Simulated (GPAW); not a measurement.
# Optical response of K

Aim: the dielectric function of K, and the optical constants that follow from it. The cell comes from an older database entry, whose edges can differ from later determinations, mostly by under a per cent.

Program: GPAW 26.7.0. Level of theory: DFT, PBE, plane-wave PAW (GPAW data sets), scalar-relativistic, RPA, optical limit. Results are calculated unless marked as measured.

The database entry behind the starting cell lists a temperature near 5 K, so it need not match the best structure at ambient conditions.

## Step 1: The structure

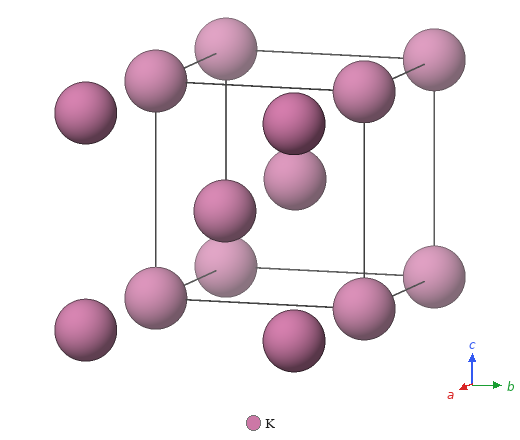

Start, viewed slightly off an axis; potassium pink. 2×1×1 cells are drawn. This picture shows the conventional cell, with its axes. Some periodic images of atoms are drawn too.

## Step 2: Ground state

The self-consistent density comes first; it also tells whether there is a gap, which decides the occupations and the need for a Drude term.

This step: DFT, PBE, plane-wave PAW (GPAW data sets), scalar-relativistic, ground state (GPAW 26.7.0).

Input file gs.py:

```python
from ase import Atoms
from ase.dft.bandgap import bandgap
from gpaw import GPAW, PW, FermiDirac

atoms = Atoms(['K'],
              cell=[[-2.612500000000, 2.612500000000, 2.612500000000],
                    [2.612500000000, -2.612500000000, 2.612500000000],
                    [2.612500000000, 2.612500000000, -2.612500000000]],
              scaled_positions=[[0.000000000000, 0.000000000000, 0.000000000000]],
              pbc=[True, True, True])
atoms.calc = GPAW(mode=PW(500), xc='PBE', kpts={'size': (6, 6, 6), 'gamma': True},
                  occupations=FermiDirac(0.05), maxiter=150, txt='gs.txt')
print('energy (eV)', atoms.get_potential_energy())
print('Fermi level (eV)', atoms.calc.get_fermi_level())
print('valence electrons', atoms.calc.get_number_of_electrons())
print('gap (eV)', bandgap(atoms.calc, output=None)[0])
print('direct gap (eV)', bandgap(atoms.calc, direct=True, output=None)[0])
atoms.calc.write('gs.gpw')
```

Launch:

```sh
> OMP_NUM_THREADS=1 python gs.py
```

Numbers of over 12 decimals in the logs are rounded to 6 here.

Log:

```text
__  _  _
 | _ |_)|_||  |
 |__||  | ||/\| - 26.7.0

Versions:
  Python: 3.12.14
  ASE:    3.29.0
  Numpy:  2.5.5
  Scipy:  1.18.1
  Libxc:  7.0.0

Input parameters:
  mode=PW(ecut=500.0),
  kpts=MonkhorstPack(size=(6, 6, 6), gamma=True),
  maxiter=150,
  occupations=Occupations(name='fermi-dirac', width=0.05, fixmagmom=False),
  xc=XC(name='PBE')

Diagonalizing LCAO Hamiltonian
Converting LCAO to pw mode

       K

Atoms  # Å, Bohr magnetons
|   | symbol |        x |        y |        z |    initial magnetic moments |
| 0 |      K | 0.000000 | 0.000000 | 0.000000 | ( 0.0000,  0.0000,  0.0000) |

Unit cell  # Å
| periodic |         x |         y |         z |  lengths |     angles |
|      yes | -2.612500 |  2.612500 |  2.612500 | 4.524983 | 109.471221 |
|      yes |  2.612500 | -2.612500 |  2.612500 | 4.524983 | 109.471221 |
|      yes |  2.612500 |  2.612500 | -2.612500 | 4.524983 | 109.471221 |

Number of symmetries: 48
Symmetry operations  # r_c * U_cc + t_c -> r_c
|    | kind |            matrix            |
|  0 |  σ   |  1, 1, 1,  0, 0,-1,  0,-1, 0 |
|  1 |  C4  |  1, 1, 1,  0, 0,-1, -1, 0, 0 |
|  2 |  C2  |  1, 1, 1,  0,-1, 0,  0, 0,-1 |
|  3 |  S6  |  1, 1, 1,  0,-1, 0, -1, 0, 0 |
|  4 |  S6  |  1, 1, 1, -1, 0, 0,  0, 0,-1 |
|  5 |  C4  |  1, 1, 1, -1, 0, 0,  0,-1, 0 |
|  6 |  E   |  1, 0, 0,  0, 1, 0,  0, 0, 1 |
|  7 |  σ   |  1, 0, 0,  0, 1, 0, -1,-1,-1 |
|  8 |  σ   |  1, 0, 0,  0, 0, 1,  0, 1, 0 |
|  9 |  C3  |  1, 0, 0,  0, 0, 1, -1,-1,-1 |
| 10 |  C3  |  1, 0, 0, -1,-1,-1,  0, 1, 0 |
| 11 |  σ   |  1, 0, 0, -1,-1,-1,  0, 0, 1 |
| 12 |  σ   |  0, 1, 0,  1, 0, 0,  0, 0, 1 |
| 13 |  C2  |  0, 1, 0,  1, 0, 0, -1,-1,-1 |
| 14 |  C3  |  0, 1, 0,  0, 0, 1,  1, 0, 0 |
| 15 |  S4  |  0, 1, 0,  0, 0, 1, -1,-1,-1 |
| 16 |  S4  |  0, 1, 0, -1,-1,-1,  1, 0, 0 |
| 17 |  C3  |  0, 1, 0, -1,-1,-1,  0, 0, 1 |
| 18 |  C3  |  0, 0, 1,  1, 0, 0,  0, 1, 0 |
| 19 |  S4  |  0, 0, 1,  1, 0, 0, -1,-1,-1 |
| 20 |  σ   |  0, 0, 1,  0, 1, 0,  1, 0, 0 |
| 21 |  C3  |  0, 0, 1,  0, 1, 0, -1,-1,-1 |
| 22 |  C2  |  0, 0, 1, -1,-1,-1,  1, 0, 0 |
| 23 |  S4  |  0, 0, 1, -1,-1,-1,  0, 1, 0 |
| 24 |  C4  |  0, 0,-1,  1, 1, 1,  0,-1, 0 |
| 25 |  σ   |  0, 0,-1,  1, 1, 1, -1, 0, 0 |
| 26 |  S6  |  0, 0,-1,  0,-1, 0,  1, 1, 1 |
| 27 |  C2  |  0, 0,-1,  0,-1, 0, -1, 0, 0 |
| 28 |  C4  |  0, 0,-1, -1, 0, 0,  1, 1, 1 |
| 29 |  S6  |  0, 0,-1, -1, 0, 0,  0,-1, 0 |
| 30 |  S6  |  0,-1, 0,  1, 1, 1,  0, 0,-1 |
| 31 |  C4  |  0,-1, 0,  1, 1, 1, -1, 0, 0 |
| 32 |  C4  |  0,-1, 0,  0, 0,-1,  1, 1, 1 |
| 33 |  S6  |  0,-1, 0,  0, 0,-1, -1, 0, 0 |
| 34 |  σ   |  0,-1, 0, -1, 0, 0,  1, 1, 1 |
| 35 |  C2  |  0,-1, 0, -1, 0, 0,  0, 0,-1 |
| 36 |  C2  | -1, 0, 0,  1, 1, 1,  0, 0,-1 |
| 37 |  S6  | -1, 0, 0,  1, 1, 1,  0,-1, 0 |
| 38 |  S6  | -1, 0, 0,  0, 0,-1,  1, 1, 1 |
| 39 |  C2  | -1, 0, 0,  0, 0,-1,  0,-1, 0 |
| 40 |  C2  | -1, 0, 0,  0,-1, 0,  1, 1, 1 |
| 41 |  i   | -1, 0, 0,  0,-1, 0,  0, 0,-1 |
| 42 |  S4  | -1,-1,-1,  1, 0, 0,  0, 1, 0 |
| 43 |  C3  | -1,-1,-1,  1, 0, 0,  0, 0, 1 |
| 44 |  C3  | -1,-1,-1,  0, 1, 0,  1, 0, 0 |
| 45 |  σ   | -1,-1,-1,  0, 1, 0,  0, 0, 1 |
| 46 |  S4  | -1,-1,-1,  0, 0, 1,  1, 0, 0 |
| 47 |  C2  | -1,-1,-1,  0, 0, 1,  0, 1, 0 |

BZ-sampling:
  Number of BZ points: 216
  Number of IBZ points: 16

  Monkhorst-Pack size: [6, 6, 6]
  Monkhorst-Pack shift: [0.083333, 0.083333, 0.083333]

K-points  # in reciprocal-cell coordinates
|     |                                coordinates |     weight |
|   0 | (  0.00000000,   0.00000000,   0.00000000) | 0.00462963 |
|   1 | (  0.16666667,   0.00000000,   0.00000000) | 0.05555556 |
|   2 | (  0.16666667,   0.16666667,  -0.16666667) | 0.02777778 |
|   3 | (  0.33333333,   0.00000000,  -0.16666667) | 0.11111111 |
|   4 | (  0.33333333,   0.00000000,   0.00000000) | 0.05555556 |
|   5 | (  0.33333333,   0.16666667,  -0.16666667) | 0.11111111 |
|   6 | (  0.33333333,   0.33333333,  -0.33333333) | 0.02777778 |
|   7 | (  0.33333333,   0.33333333,   0.16666667) | 0.05555556 |
|   8 | (  0.33333333,   0.33333333,   0.33333333) | 0.03703704 |
|   9 | (  0.50000000,   0.16666667,   0.16666667) | 0.03703704 |
| ... |                                            |            |
|  15 | (  0.50000000,   0.50000000,   0.50000000) | 0.00462963 |

Plane wave coefficients: 1865
Cutoff: 500.0 eV

Spin-components: 1 (collinear spins)
Bands:           5
Projectors:      5
Spin-degeneracy: 2
Datatype:        complex128

Parallelization:
  kpt:    1
  domain: 1
  band:   1

Density:
  Valence electrons: 9.0
  Components: 1
  Grid points: [24 24 24]
  Charge: 0.0  # |e|

Potential:
  Grid points: [24 24 24]

species:
  K:
    name:    Potassium
    id:
    Z:       19.0
    valence: 9
    core:    10
    charge:  0.0  # [|e|]
    compensation charges:
      type: gauss
      rc: 0.35  # [Å]
      lmax: 2
    cutoffs:
      filter: 1.91  # [Å]
      core: 1.27  # [Å]
    projectors
    | kind |    occ | energy [eV] | rcut [Å] |
    |   3s |  2.000 |     -35.338 |    1.122 |
    |   4s |  1.000 |      -2.319 |    1.122 |
    |   3p |  6.000 |     -18.813 |    1.106 |
    |    p |        |       8.398 |    1.106 |
    |    d |        |       0.000 |    0.937 |

    Using partial waves for K as LCAO basis

Reference energy: -16382.253218  # eV

eigensolver:
  PPCG
  Converge bands: occupied
  niter=2

density mixing:
  MSR1-Mixer
  Pratt-step length: 0.05
  Maximum mixing coefficient: 0.75
  Old densities: 10
  SVD Regularization: 0.005
  Good broyden scale: 1.0
  Trust region scale: 1.0
  Backstep threshold: 4.0
  History deletion threshold: 6.0
  Fourier metric: weight=20.0, sigma=0.015

occupation numbers:
  Fermi-Dirac:
    width: 0.0500  # eV

poisson solver:
  ecut: 4000.0  # eV

xc functional:
  name: PBE with 2 nearest neighbor stencil

convergence criteria:
- Maximum [total energy] change in last 3 cyles: 0.0005 eV / valence electron
- Maximum integral of absolute [dens]ity change: 0.0001 electrons / valence electron
- Maximum integral of absolute [eigenst]ate change: 4e-08 eV^2 / valence electron
maximum number of iterations: 150

SCF iterations
|iter     |      energy | eigst |  dens |
|iter:   1||   -1.410365 | -0.00 |       |
|iter:   2||   -1.381019 | -1.99 | -1.26 |
|iter:   3||   -1.203044 | -1.16 | -1.30 |
|iter:   4||   -1.197287 | -2.13 | -1.76 |
|iter:   5||   -1.197853 | -4.15 | -2.09 |
|iter:   6||   -1.197852c| -5.72 | -3.49 |
|iter:   7||   -1.197852c| -7.05 | -3.86 |
|iter:   8||   -1.197852c| -7.59c| -5.00c|

Converged in 8 steps
SCF loop duration: 3.195 s (0.399 s/step)
Energy contributions relative to reference atoms: (reference = -16382.253218)

Energy contributions:
  Kinetic:          -2.989065
  Coulomb:           3.625887
  Zero:             -0.651196
  External:          0.000000
  Xc:               -1.175766
  Entropy:          -0.015425
  Spinorbit:         0.000000
  ----------------------------
  Free energy:      -1.205564
  Extrapolated:     -1.197852

dipole moment: (-9.529204, -9.529204, -9.529204)  # |e|*Ang

Fermi level: 1.133
Eigenvalues  # (at kpt = [0.000, 0.000, 0.000])
| band index |      eig [eV] | occ [0-2] |
|          0 |       -30.974 |     2.000 |
|          1 |       -14.455 |     2.000 |
|          2 |       -14.455 |     2.000 |
|          3 |       -14.455 |     2.000 |
|          4 |        -1.085 |     2.000 |

No gap
No difference between direct/indirect transitions

--- standard output ---
energy (eV) -1.197852
Fermi level (eV) 1.132720
valence electrons 9.0
gap (eV) 0.0
direct gap (eV) 0.0
```

Run time: 6 s. Hardware: 1 thread of Intel Xeon at 2.70GHz, shared host; peak memory 0.14 GiB.

This step gave:

| Property | Result |
| --- | --- |
| energy | -1.198 eV |
| Fermi energy | 1.133 eV |
| electrons | 9 |

There are states at the Fermi level within the smearing, so the occupations stay smeared and the carriers get a Drude term.

## Step 3: Bands for the response

The response needs many more empty bands than the density does.

This step: DFT, PBE, plane-wave PAW (GPAW data sets), scalar-relativistic, bands at fixed density (GPAW 26.7.0).

Input file nscf.py:

```python
from ase.dft.bandgap import bandgap
from gpaw import GPAW, FermiDirac

calc = GPAW('gs.gpw').fixed_density(kpts={'size': (12, 12, 12), 'gamma': True}, nbands=45, convergence={'bands': 39},
                                    occupations=FermiDirac(0.05), txt='nscf.txt')
print('gap (eV)', bandgap(calc, output=None)[0])
print('direct gap (eV)', bandgap(calc, direct=True, output=None)[0])
print('top band over the Fermi level (eV)', min(calc.get_eigenvalues(kpt=k)[38] for k in range(len(calc.get_ibz_k_points()))) - calc.get_fermi_level())
calc.write('full.gpw', mode='all')
```

Launch:

```sh
> OMP_NUM_THREADS=1 python nscf.py
```

Log:

```text
Diagonalizing LCAO Hamiltonian
Converting LCAO to pw mode
convergence criteria:
- Maximum integral of absolute [eigenst]ate change: 4e-08 eV^2 / valence electron
maximum number of iterations: 150

SCF iterations
|iter     |      energy | eigst |  dens |
|iter:   1||             | +4.04 |       |
|iter:   2||             | +2.72 |       |
|iter:   3||             | +1.57 |       |
|iter:   4||             | +0.47 |       |
|iter:   5||             | -0.60 |       |
|iter:   6||             | -1.59 |       |
|iter:   7||             | -2.57 |       |
|iter:   8||             | -3.43 |       |
|iter:   9||             | -4.31 |       |
|iter:  10||             | -5.11 |       |
|iter:  11||             | -5.89 |       |
|iter:  12||             | -6.64 |       |
|iter:  13||             | -7.31 |       |
|iter:  14||             | -7.82c|       |
SCF steps: 14
  __  _  _
 | _ |_)|_||  |
 |__||  | ||/\| - 26.7.0

Versions:
  Python: 3.12.14
  ASE:    3.29.0
  Numpy:  2.5.5
  Scipy:  1.18.1
  Libxc:  7.0.0

Input parameters:
  mode=PW(ecut=500.0),
  convergence={'bands': 39},
  gpts=array([24, 24, 24]),
  kpts=MonkhorstPack(size=(12, 12, 12), gamma=True),
  maxiter=150,
  nbands=45,
  occupations=Occupations(name='fermi-dirac', width=0.05, fixmagmom=False),
  parallel={},
  xc=XC(name='PBE')

--- standard output ---
gap (eV) 0.0
direct gap (eV) 0.0
top band over the Fermi level (eV) 27.601231
```

It took 2.2 min on 1 thread; peak memory 0.25 GiB.

## Step 4: Dielectric function, RPA

Transitions between filled and empty bands, summed over the zone, give the optical response, so mesh, band count and broadening shape it.

The induced potential is part of this response.

This step: DFT, PBE, plane-wave PAW (GPAW data sets), scalar-relativistic, RPA, optical limit (GPAW 26.7.0).

Input file df.py:

```python
from gpaw.response.df import DielectricFunction

df = DielectricFunction('full.gpw', frequencies={'type': 'nonlinear', 'domega0': 0.03, 'omega2': 8},
                        ecut=50,
                        eta=0.15,
                        nbands=39,
                        rate=0.05,
                        txt='df.txt')
for direction in ['x']:
    df.get_dielectric_function(xc='RPA', direction=direction, filename=f'df_{direction}.csv')
```

Launch:

```sh
> OMP_NUM_THREADS=1 python df.py
```

Log:

```text
Using integrator: PointIntegrator
NonLinearFrequencyDescriptor(from 0.000 to 64.253 eV, 496 points)
Nonperiodic BCs:  [False False False]
Using integrator: PointIntegrator
NonLinearFrequencyDescriptor(from 0.000 to 64.253 eV, 496 points)
Nonperiodic BCs:  [False False False]
Using integrator: PointIntegrator

Calculating chi0 body with:
    Ground state adapter containing:
    Number of spins: 1
    Number of kpoints: 1728
    Number of irreducible kpoints: 72
    Number of completely occupied states: 4
    Number of partially occupied states: 6

    Linear response parametrization:
    q_c: [0.0, 0.0, 0.0]
    Number of frequency points: 496
    Planewave cutoff: 50.0
    Number of bands: 39
    Number of planewaves: 55
    Broadening (eta): 0.15

Integrating chi0 body.

Symmetries of q_c:
    Direct symmetries (Uq -> q): 48
    Indirect symmetries (TUq -> q): 0
In total 48 allowed symmetries.

72 groups of equivalent kpoints. 95.833333% reduction.

Integral kind: spectral function

Calculating chi0 optical extensions with:
    Ground state adapter containing:
    Number of spins: 1
    Number of kpoints: 1728
    Number of irreducible kpoints: 72
    Number of completely occupied states: 4
    Number of partially occupied states: 6

    Linear response parametrization:
    Number of frequency points: 496
    Planewave cutoff: 50.0
    Number of bands: 39
    Number of planewaves: 55
    Broadening (eta): 0.15
Integrating chi0 head and wings.

Symmetries of q_c:
    Direct symmetries (Uq -> q): 48
    Indirect symmetries (TUq -> q): 0
In total 48 allowed symmetries.

72 groups of equivalent kpoints. 95.833333% reduction.

Integral kind: spectral function wings

Calculating drude chi0 with:
    Number of frequency points:496
    Plasma frequency decay rate: 0.05 eV

    Ground state adapter containing:
    Number of spins: 1
    Number of kpoints: 1728
    Number of irreducible kpoints: 72
    Number of completely occupied states: 4
    Number of partially occupied states: 6

Symmetries of q_c:
    Direct symmetries (Uq -> q): 48
    Indirect symmetries (TUq -> q): 0
In total 48 allowed symmetries.

72 groups of equivalent kpoints. 95.833333% reduction.

Integral kind: intraband
Plasma frequency:
[[4.45-0.j 0.  +0.j 0.  -0.j]
 [0.  +0.j 4.45-0.j 0.  -0.j]
 [0.  -0.j 0.  +0.j 4.45-0.j]]
```

Run time: 20 s. Hardware: 1 thread; peak memory 0.25 GiB.

Numbers from this step:

```
centre of weight of the strongest loss peak in the window : 3.984 eV
```

Some rows of df_x.csv (energy; Re and Im without local fields; Re and Im with them):

```text
0.000000, 7913.477872, -0.000000, 7913.388259, -0.000000
0.429336, -101.618235, 24.338635, -101.708268, 24.338275
0.878195, -23.970588, 2.933081, -24.061809, 2.931733
1.347938, -9.334418, 0.910983, -9.430525, 0.903972
1.840057, -4.462665, 0.418790, -4.550801, 0.412272
2.356191, -2.277644, 0.278200, -2.358697, 0.269513
2.898142, -1.043002, 0.193614, -1.125427, 0.185353
3.467895, -0.316607, 0.117639, -0.400692, 0.111878
4.067647, 0.140230, 0.092407, 0.057830, 0.088387
4.699832, 0.507748, 0.157199, 0.426785, 0.153990
5.367152, 0.651148, 0.114504, 0.563442, 0.113231
6.072622, 0.741139, 0.170017, 0.652763, 0.164860
6.819608, 0.790583, 0.225963, 0.720859, 0.231649
7.611886, 0.813317, 0.141532, 0.734637, 0.182047
8.453705, 0.900429, 0.079014, 0.788909, 0.132004
9.349861, 0.991631, 0.036303, 0.852188, 0.072796
10.305790, 1.073488, 0.019462, 0.919455, 0.041097
11.327680, 1.142558, 0.015136, 0.981131, 0.026345
12.422601, 1.214660, 0.014577, 1.025234, 0.024026
13.598673, 1.298591, 0.013042, 1.080240, 0.014963
```

Sum at mesh points, not converged in k. The Im ε, E ∥ x by photon energy; read off at these points:

| photon energy (eV) | Im ε, E ∥ x |
| --- | --- |
| 1 | 2.00 |
| 2 | 0.371 |
| 3 | 0.169 |
| 4 | 0.0896 |
| 5 | 0.195 |
| 6 | 0.180 |
| 7 | 0.196 |
| 8 | 0.150 |
| 9 | 0.0733 |
| 10 | 0.0378 |
| 11 | 0.0257 |
| 12 | 0.0222 |
| 13 | 0.0103 |

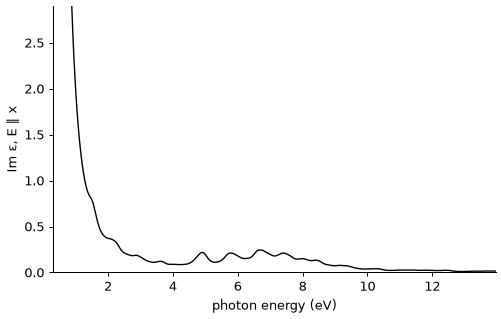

Im ε, E ∥ x, plotted against photon energy. Below 1 eV the curve runs off the scale.

Values under 1 per cm are given as 1; sum at mesh points, not converged in k. Table of absorption coefficient, E ∥ x by photon energy:

| photon energy (eV) | absorption coefficient, E ∥ x (1/cm) |
| --- | --- |
| 1 | 4.3e5 |
| 2 | 3.9e5 |
| 3 | 3.0e5 |
| 4 | 79372 |
| 5 | 74935 |
| 6 | 67583 |
| 7 | 80882 |
| 8 | 68618 |
| 9 | 36520 |
| 10 | 20150 |
| 11 | 14561 |
| 12 | 13409 |
| 13 | 6632 |

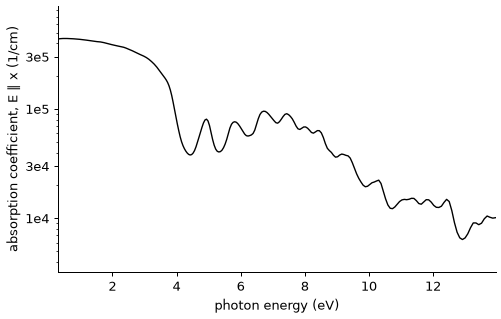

Absorption coefficient, E ∥ x against photon energy.

The loss function −Im 1/ε at q → 0, E ∥ x has structure finer than the step of the table below, so its rows give means over 1 eV, whole bins alone (the curve runs from 0.305 to 14.0 eV). Peaks (eV: height): 4.0: 11.2.

Sum at mesh points, not converged in k. Loss function −Im 1/ε at q → 0, E ∥ x against energy loss; means over each step:

| energy loss (eV) | loss function −Im 1/ε at q → 0, E ∥ x |
| --- | --- |
| 1 | 0.00658 |
| 2 | 0.0308 |
| 3 | 0.218 |
| 4 | 3.85 |
| 5 | 0.668 |
| 6 | 0.363 |
| 7 | 0.350 |
| 8 | 0.244 |
| 9 | 0.120 |
| 10 | 0.0509 |
| 11 | 0.0268 |
| 12 | 0.0224 |
| 13 | 0.0121 |

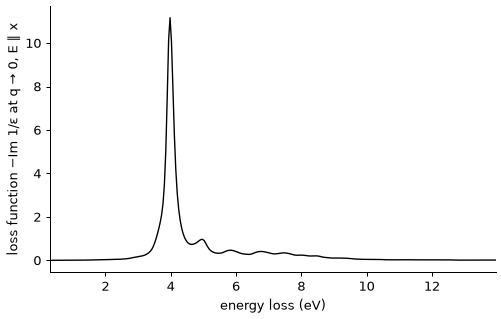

Loss function −Im 1/ε at q → 0, E ∥ x, plotted against energy loss.

Sum at mesh points, not converged in k. Table of reflectivity at normal incidence, E ∥ x by photon energy; read off at these points:

| photon energy (eV) | reflectivity at normal incidence, E ∥ x (%) |
| --- | --- |
| 1 | 95.3 |
| 2 | 92.0 |
| 3 | 84.3 |
| 4 | 40.9 |
| 5 | 5.01 |
| 6 | 1.51 |
| 7 | 0.957 |
| 8 | 0.575 |
| 9 | 0.240 |
| 10 | 0.0717 |
| 11 | 0.0116 |
| 12 | 0.00345 |
| 13 | 0.0171 |

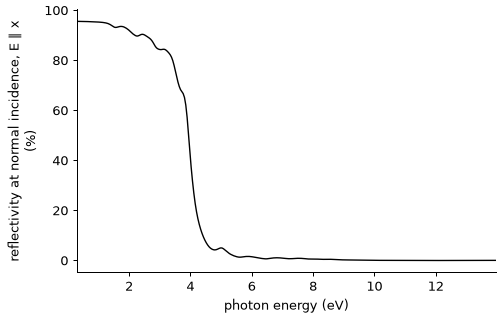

Reflectivity at normal incidence, E ∥ x, plotted against photon energy.

Sum at mesh points, not converged in k. Table of Im ε, E ∥ x by photon energy; read off at these points:

| photon energy (eV) | without local fields | with local fields |
| --- | --- | --- |
| 1 | 2.00 | 2.00 |
| 2 | 0.381 | 0.371 |
| 3 | 0.176 | 0.169 |
| 4 | 0.0936 | 0.0896 |
| 5 | 0.192 | 0.195 |
| 6 | 0.182 | 0.180 |
| 7 | 0.187 | 0.196 |
| 8 | 0.106 | 0.150 |
| 9 | 0.0411 | 0.0733 |
| 10 | 0.0198 | 0.0378 |
| 11 | 0.0191 | 0.0257 |
| 12 | 0.0110 | 0.0222 |
| 13 | 0.0109 | 0.0103 |

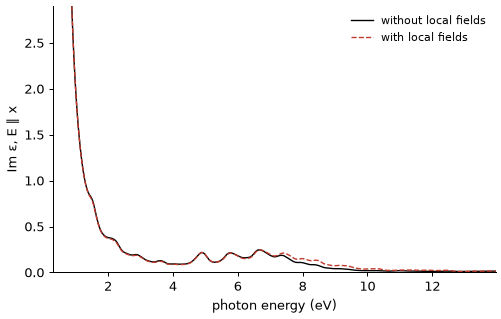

Im ε, E ∥ x against photon energy. Below 1 eV the curve runs off the scale.

At chosen wavelengths:

| wavelength (nm) | n | k | R (%) | 1/α |
| --- | --- | --- | --- | --- |
| 1550 | 0.36 | 5.419 | 95.4 | 23 nm |
| 1064 | 0.18 | 3.626 | 95.1 | 23 nm |
| 800 | 0.14 | 2.632 | 93.2 | 24 nm |
| 633 | 0.10 | 1.965 | 92.4 | 26 nm |
| 405 | 0.08 | 0.953 | 84.3 | 34 nm |
| 308 | 0.25 | 0.179 | 37.2 | 137 nm |
| 193 | 0.88 | 0.097 | 0.7 | 159 nm |

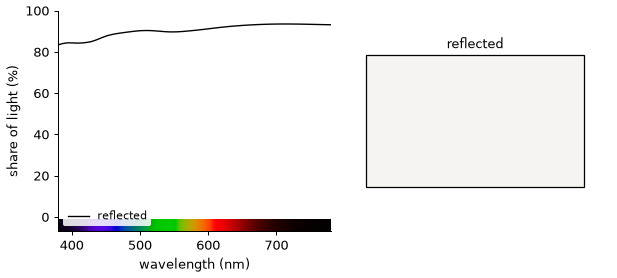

Light reflected across the visible range, with the colour that it makes of daylight (sRGB).

A polished face would reflect 90 % of daylight and look near white (CIE x = 0.316, y = 0.333 under D65).

## Step 5: Results

```yaml
centre_of_weight_of_the_strongest_loss_peak_in_the_window_first_axis: 3.98 eV
```

In words: At this level (PBE, RPA) K is a metal. The mesh is too coarse to trust the carriers' weight, the reflectivity or the colour to better than tens of per cent. A polished face would reflect 90 % of daylight and look near white (CIE x = 0.316, y = 0.333 under D65). The carriers' damping of 0.05 eV is typed, not computed; it shapes the response at the lowest energies. GPAW's carrier term has the form −ωp²/(ω + i·rate)², which damps like twice the rate and fails at low energy, so the curves leave the lowest energies out. The sum runs over mesh points 0.14 Å⁻¹ apart with no interpolation, so peaks are partly noise of the mesh, and the Drude plasma energy, a sum over the Fermi surface, isn't converged.

[Machine, clock and banner lines and Python warnings are left out of the logs.]

[Logs are printed without paths, hosts, clocks, repeated set-up lines and the standing remarks that a program may print on its own settings, such as how far it seeks lower states.]

[Hosts, paths, dates, database ids (printed as entryN), source tags and the programs' standing remarks are cut or masked in the printed files.]
